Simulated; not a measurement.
# BN (F-43m): stress along the axis against strain, fitted and tested on a withheld row

System: BN (F-43m), 1 B and 1 N in the cell. From the study “BN (F-43m): modes against uniaxial strain along [110]”.

Method: DFT PBE, scalar-relativistic, plane waves, PAW; PAW set soft_1. Settings shared by all rows: cutoff 420 eV, 12×12×12 k-mesh. Only the zone centre was solved, so an instability at another wavevector cannot show here.

Stress is positive in compression; energies are extrapolated to zero smearing, and E0 is that at rest; the edges not held and the atoms are relaxed in each cell.

Computed values, one withheld:

```
strain (%)  stress along the axis (GPa)
        -4                            ?
        -3                        28.98
        -2                        18.72
        -1                         9.06
         0                        -0.01
         1                        -8.50
         2                       -16.45
         3                       -23.87
         4                       -30.78
```

Fit the rows given and predict the stress along the axis at strain = -4 %.

**Law.** Hooke's law makes the stress proportional to the strain at first, and higher-order elasticity bends the line, so a cubic is fitted; stress is positive in compression. In symbols, σ = c0 + c1 x + c2 x² + c3 x³, x in %, with stress along the axis in GPa.

**Fit.** Least squares on 8 rows gives c0 = -0.0056494, c1 = -8.7783, c2 = 0.28462 and c3 = -0.0033586.

```csv
strain (%),computed,fit,computed − fit
-3,28.98,28.982,-0.002
-2,18.72,18.716,0.004
-1,9.06,9.061,-0.001
0,-0.01,-0.006,-0.004
1,-8.50,-8.503,0.003
2,-16.45,-16.451,0.001
3,-23.87,-23.870,0.000
4,-30.78,-30.780,0.000
```

The slope at zero strain gives a Young’s modulus of −100 c1 = 878 GPa along [110].

**Prediction.** At strain = -4 % the law predicts 39.876 GPa. The computed value is 39.88 GPa, within one unit of its last digit of the prediction. The row lies beyond the fitted rows, so this is an extrapolation. The miss is of the size of the rounding of the printed values.

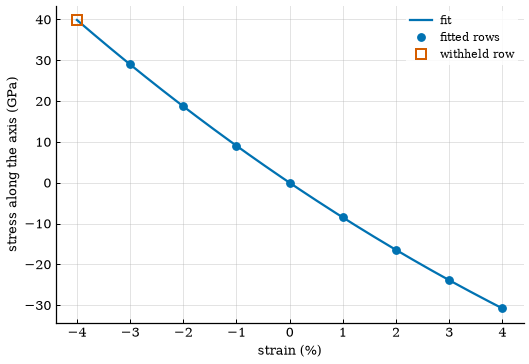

The rows, the fitted law and the withheld row.

Measured cost of this study's runs, whether or not they are used above (PBE, BN, 2 atoms, k-mesh 12×12×12, cutoff 420 eV), all on 4 threads of Intel Xeon at 2.50GHz (Skylake/Cascade Lake), shared host:

| run | runs | wall time |
| --- | --- | --- |
| cell relaxation | 10 | 2.3 to 26 s each |
| DFPT phonons | 9 | 9.5 to 17 s each |

[Logs are printed without paths, hosts, clocks, repeated set-up lines and the standing remarks that a program may print on its own settings, such as how far it seeks lower states.]

[Hosts, paths, dates, database ids (printed as entryN), source tags and the programs' standing remarks are cut or masked in the printed files.]
